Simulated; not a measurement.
**ZnMe2 (C2H6Zn): one molecule under many settings**

How do the results and run time of ZnMe2 (C2H6Zn) respond when the settings are drawn wide?

The runs use an electronic-structure code, Gaussian basis; the settings change from run to run.

### 1 The relaxed structure

The structure was relaxed beforehand with r2SCAN-D4 in a triple-zeta def2 set.

9 atoms, charge 0, spin multiplicity 1.

Atoms are counted from 1 here; the program's logs count them from 0.

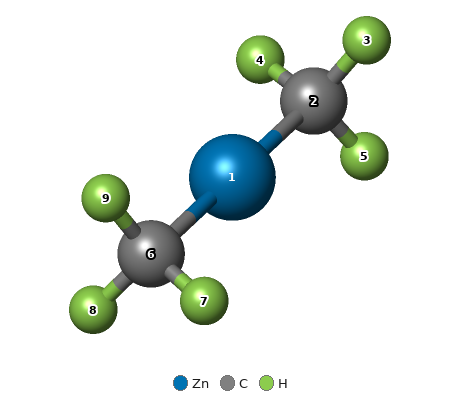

The structure; zinc blue, carbon grey, hydrogen green; atoms are numbered from 1 in the order of the file.

### 2 B97M-V/def2-SVPD

This run has charge -1, multiplicity 2.

Input file in.yaml:

```yaml
crystal:
  periodic: [false, false, false]
  atoms:
    - {symbol: Zn, position_ang: [0.000640, 0.001455, -0.000003]}
    - {symbol: C, position_ang: [-0.003370, -0.014165, 1.934698]}
    - {symbol: H, position_ang: [-0.436270, 0.905263, 2.339403]}
    - {symbol: H, position_ang: [1.010954, -0.105236, 2.333990]}
    - {symbol: H, position_ang: [-0.587745, -0.853236, 2.323611]}
    - {symbol: C, position_ang: [0.003610, 0.014710, -1.934707]}
    - {symbol: H, position_ang: [-1.015005, 0.017513, -2.333579]}
    - {symbol: H, position_ang: [0.513197, -0.865681, -2.337135]}
    - {symbol: H, position_ang: [0.513999, 0.899388, -2.326278]}
basis:
  gaussian: {orbitals: def2-SVPD}
total_charge: -1
magnetization: {spin_polarized: true, initial_magnetization: 1}
hamiltonian: {xc: {name: B97M-V}}
scf: {omitted_lower_state_checks: [starts]}
output: {forces: true}
```

Launch:

```console
$ dft run in.yaml --threads 4 --pin off --events-out ev --progress --plain --max-ram 3916MiB
```

The log of the run, shortened:

```text
Functional definition: B97M-V
  name "B97M-V"
  cite "Mardirossian & Head-Gordon, J. Chem. Phys. 142, 074111 (2015) doi:10.1063/1.4907719"
  cite "Becke, J. Chem. Phys. 107, 8554 (1997) doi:10.1063/1.475007"
  cite "Vydrov & Van Voorhis, J. Chem. Phys. 133, 244103 (2010) doi:10.1063/1.3521275"
  # Of w^i u^j: cxij and so on, Table III.
[...]
  gx(w, u) = cx00 + cx01*u + cx02*u^2 + (cx10 + cx11*u)*w
  gss(w, u) = css00 + css02*u^2 + css10*w + (css32*w^3 + css42*w^4)*u^2
  gos(w, u) = cos00 + cos01*u + cos03*u^3 + cos10*w + cos32*w^3*u^2
[...]
      + integral(e_c_pw_mod_opposite_spin*gos(b97_w_opposite, b97_u_opposite)) + vv10(b, c)
[...]
1101 factors; their error is unknown
[...]
mean field -50572.51772664 eV, -1858.5057471704 hartree, gradient 5.9e-6 eV, S^2 0.750598; 0 other end points of the search recorded, 0 dependent functions left out
[...]
reference -50572.51779714 eV, -1858.5057497613 hartree; 25, 24 occupied and 97, 98 virtual orbitals, 1101 factors
Total energy: -50572.51779714 eV, -1858.5057497613 hartree
Atom 0 at     0.000640     0.001455    -0.000003 Å, force     0.002675     0.005770     0.000304 eV/Å
Atom 1 at    -0.003370    -0.014165     1.934698 Å, force    -0.002266    -0.005648     0.181715 eV/Å
Atom 2 at    -0.436270     0.905263     2.339403 Å, force    -0.148531     0.315359     0.147311 eV/Å
Atom 3 at     1.010954    -0.105236     2.333990 Å, force     0.347716    -0.030916     0.145603 eV/Å
Atom 4 at    -0.587745    -0.853236     2.323611 Å, force    -0.199372    -0.286291     0.143281 eV/Å
Atom 5 at     0.003610     0.014710    -1.934707 Å, force    -0.001526    -0.002950    -0.181674 eV/Å
Atom 6 at    -1.015005     0.017513    -2.333579 Å, force    -0.348304     0.001469    -0.146388 eV/Å
Atom 7 at     0.513197    -0.865681    -2.337135 Å, force     0.174252    -0.300706    -0.147593 eV/Å
Atom 8 at     0.513999     0.899388    -2.326278 Å, force     0.175356     0.303913    -0.142558 eV/Å
Dipole moment:    -0.000770    -0.001545    -0.000015 e Å
Checks for a lower state left out: starts
```

Run time: 13 s. Hardware: 4 threads of Arm Neoverse V1, shared host.

Largest force 0.379 eV/Å, ⟨S²⟩ 0.751.

### 3 CCSD(T)/cc-pVDZ

Options: unrestricted orbitals, density fitting with def2-universal-jkfit, correlated electrons set to all.

in.yaml: that of step 2 with these lines changed.

```diff
@@ -13,7 +13,6 @@
 basis:
-  gaussian: {orbitals: def2-SVPD}
-total_charge: -1
-magnetization: {spin_polarized: true, initial_magnetization: 1}
-hamiltonian: {xc: {name: B97M-V}}
+  gaussian: {orbitals: cc-pVDZ, fitting: {mean_field: def2-universal-jkfit}}
+magnetization: {spin_polarized: true, initial_magnetization: 0}
+hamiltonian: {xc: {name: HF}}
+correlation: {method: ccsd_t, electrons: all}
 scf: {omitted_lower_state_checks: [starts]}
-output: {forces: true}
```

Launched as before.

The log of the run, shortened:

```text
Functional definition: HF
  name "HF"
  cite "Fock, Z. Phys. 61, 126 (1930) doi:10.1007/BF01340294"
  parent pbe
[...]
522 factors; integrals over basis functions are off by at most 2.4e-1 eV
[...]
mean field -50532.96273124 eV, -1857.0521279008 hartree, gradient 6.5e-7 eV, S^2 0.000000; 0 other end points of the search recorded, 0 dependent functions left out
reference -50532.96273124 eV, -1857.0521279008 hartree; 24, 24 occupied and 77, 77 virtual orbitals, 522 factors
second order -26.74592165 eV of doubles, -0.00000000 eV of singles
cycle   1  -24.17832684 eV  change     2.6e0 eV  update   1.5e-1
[...]
cycle  10  -25.47294470 eV  change   -6.0e-5 eV  update   1.3e-5
perturbative correction -0.60924648 eV, -0.0223893953 hartree
Total energy: -50559.04492243 eV, -1858.0106307478 hartree
Checks for a lower state left out: starts
```

It took 64 s on 4 threads of Arm Neoverse V1, shared host; peak memory 1.5 GiB.

⟨S²⟩ 0.000, T1 0.012.

### 4 HSE06/cc-pVDZ

Set apart from the defaults: atoms shaken by 0.08 Å, D3(BJ) dispersion.

Input file in.yaml:

```yaml
crystal:
  periodic: [false, false, false]
  atoms:
    - {symbol: Zn, position_ang: [0.063748, -0.078045, -0.067063]}
    - {symbol: C, position_ang: [-0.116868, 0.089434, 1.963229]}
    - {symbol: H, position_ang: [-0.527584, 0.889816, 2.368863]}
    - {symbol: H, position_ang: [1.182941, -0.084889, 2.402915]}
    - {symbol: H, position_ang: [-0.731181, -0.818710, 2.295558]}
    - {symbol: C, position_ang: [0.022472, 0.004246, -1.938199]}
    - {symbol: H, position_ang: [-1.068032, 0.072366, -2.270071]}
    - {symbol: H, position_ang: [0.459639, -0.913316, -2.200567]}
    - {symbol: H, position_ang: [0.361282, 0.748960, -2.399397]}
basis:
  gaussian: {orbitals: cc-pVDZ}
hamiltonian: {xc: {name: HSE06}, dispersion: d3bj}
scf: {omitted_lower_state_checks: [starts]}
output: {forces: true}
```

Launched as before.

The log of the run, shortened:

```text
Functional definition: HSE06
  name "HSE06"
  cite "Heyd, Scuseria & Ernzerhof, J. Chem. Phys. 118, 8207 (2003) doi:10.1063/1.1564060"
  cite "Krukau, Vydrov, Izmaylov & Scuseria, J. Chem. Phys. 125, 224106 (2006) doi:10.1063/1.2404663"
  cite "Heyd & Scuseria, J. Chem. Phys. 120, 7274 (2004) doi:10.1063/1.1668634"
  cite "Ernzerhof & Perdew, J. Chem. Phys. 109, 3313 (1998) doi:10.1063/1.476928"
  cite "Perdew, Burke & Ernzerhof, Phys. Rev. Lett. 77, 3865 (1996) doi:10.1103/PhysRevLett.77.3865"
  parent pbe
[...]
  # The whole range is PBE's own exchange, as in plane waves. The composition of these papers is wPBEh.
[...]
1001 factors; integrals over basis functions are off by at most 1.1e-3 eV
80 factors; integrals over basis functions are off by at most 1.3e-6 eV
[...]
Total energy: -50580.94744602 eV, -1858.8155336435 hartree
Atom 0 at     0.063748    -0.078045    -0.067063 Å, force    -0.446227     1.108606     2.351548 eV/Å
Atom 1 at    -0.116868     0.089434     1.963229 Å, force     5.332684    -6.543686    -2.062106 eV/Å
Atom 2 at    -0.527584     0.889816     2.368863 Å, force    -1.863236     4.595493     2.065139 eV/Å
Atom 3 at     1.182941    -0.084889     2.402915 Å, force    -4.144529     0.562410    -1.036167 eV/Å
Atom 4 at    -0.731181    -0.818710     2.295558 Å, force     0.958177     0.834230    -0.100061 eV/Å
Atom 5 at     0.022472     0.004246    -1.938199 Å, force    -5.331806    -5.013664     3.523819 eV/Å
Atom 6 at    -1.068032     0.072366    -2.270071 Å, force     0.835578    -0.756234     0.477289 eV/Å
Atom 7 at     0.459639    -0.913316    -2.200567 Å, force     0.640144    -1.626571    -1.236056 eV/Å
Atom 8 at     0.361282     0.748960    -2.399397 Å, force     4.019215     6.839417    -3.983405 eV/Å
Dipole moment:     0.008529    -0.096100    -0.121861 e Å
Checks for a lower state left out: starts
```

Run time: 2.2 s. Hardware: 4 threads of Arm Neoverse V1, shared host.

Largest force 8.877 eV/Å, dipole 0.75 D.

### 5 SPW92/def2-mTZVPP

This run has atoms shaken by 0.08 Å.

Input file in.yaml:

```yaml
crystal:
  periodic: [false, false, false]
  atoms:
    - {symbol: Zn, position_ang: [-0.087380, -0.019065, 0.048114]}
    - {symbol: C, position_ang: [-0.036193, 0.102659, 1.720203]}
    - {symbol: H, position_ang: [-0.507134, 0.771592, 2.374585]}
    - {symbol: H, position_ang: [0.880966, -0.111946, 2.378257]}
    - {symbol: H, position_ang: [-0.533423, -0.727511, 2.425659]}
    - {symbol: C, position_ang: [0.040487, 0.019000, -1.791929]}
    - {symbol: H, position_ang: [-1.000893, -0.079810, -2.330829]}
    - {symbol: H, position_ang: [0.514260, -0.848120, -2.273935]}
    - {symbol: H, position_ang: [0.600684, 0.933681, -2.320055]}
basis:
  gaussian: {orbitals: def2-mTZVPP}
hamiltonian: {xc: {name: SPW92}}
output: {forces: true}
```

Same command.

The log of the run, shortened:

```text
Functional definition: SPW92
  name "SPW92"
  cite "Dirac, Proc. Camb. Phil. Soc. 26, 376 (1930) doi:10.1017/S0305004100016108"
  cite "Slater, Phys. Rev. 81, 385 (1951) doi:10.1103/PhysRev.81.385"
  cite "Perdew & Wang, Phys. Rev. B 45, 13244 (1992) doi:10.1103/PhysRevB.45.13244"
[...]
1094 factors; their error is unknown
[...]
mean field -50490.72755672 eV, -1855.5000138653 hartree, gradient 1.9e-5 eV, S^2 0.000000; 0 other end points of the search recorded, 0 dependent functions left out
[...]
reference -50490.72759194 eV, -1855.5000151593 hartree; 24, 24 occupied and 77, 77 virtual orbitals, 1094 factors
Total energy: -50490.72759194 eV, -1855.5000151593 hartree
Atom 0 at    -0.087380    -0.019065     0.048114 Å, force     0.207939     0.022547    -4.397522 eV/Å
Atom 1 at    -0.036193     0.102659     1.720203 Å, force     0.714296    -3.323967     8.325698 eV/Å
Atom 2 at    -0.507134     0.771592     2.374585 Å, force    -0.926755     2.595303     0.407018 eV/Å
Atom 3 at     0.880966    -0.111946     2.378257 Å, force     0.114884     0.692870    -1.460007 eV/Å
Atom 4 at    -0.533423    -0.727511     2.425659 Å, force     0.069116     0.229313    -2.013083 eV/Å
Atom 5 at     0.040487     0.019000    -1.791929 Å, force    -0.789206     1.002226    -3.366004 eV/Å
Atom 6 at    -1.000893    -0.079810    -2.330829 Å, force     1.345528     0.587798     0.949941 eV/Å
Atom 7 at     0.514260    -0.848120    -2.273935 Å, force     0.447509    -0.309869     0.298430 eV/Å
Atom 8 at     0.600684     0.933681    -2.320055 Å, force    -1.183310    -1.496220     1.255531 eV/Å
Dipole moment:    -0.050919    -0.091621     0.131151 e Å
```

Run time: 0.6 s. Hardware: 4 threads of Arm Neoverse V1, shared host.

Largest force 8.993 eV/Å, dipole 0.81 D.

### 6 All runs side by side

```csv
level,charge,multiplicity,geometry,functions,energy (eV),time
B97M-V/def2-SVPD,-1,2,relaxed,122,-50572.518,13 s
CCSD(T)/cc-pVDZ,0,1,relaxed,101,-50559.045,64 s
HSE06/cc-pVDZ,0,1,shaken,101,-50580.947,2.2 s
SPW92/def2-mTZVPP,0,1,shaken,101,-50490.728,0.6 s
```

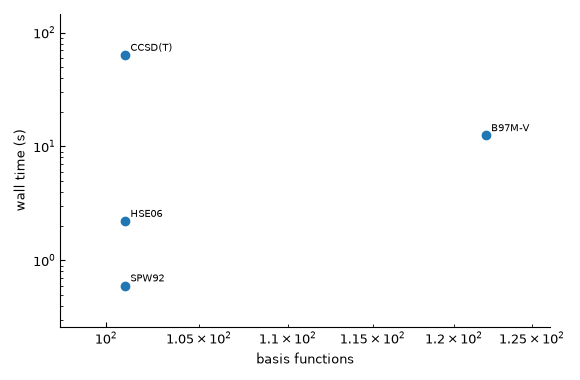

Wall time against the number of basis functions (shared host).

### 7 What came out

| quantity | value |
| --- | --- |
| runs | 4 |
| quickest | SPW92/def2-mTZVPP, 0.6 s |
| slowest | CCSD(T)/cc-pVDZ, 64 s |

The runs differ in state or geometry as well as level, so their energies can't be set against each other. Run time spans a factor of 106, from SPW92/def2-mTZVPP to CCSD(T)/cc-pVDZ. The jobs differ in tasks and options as well as level.
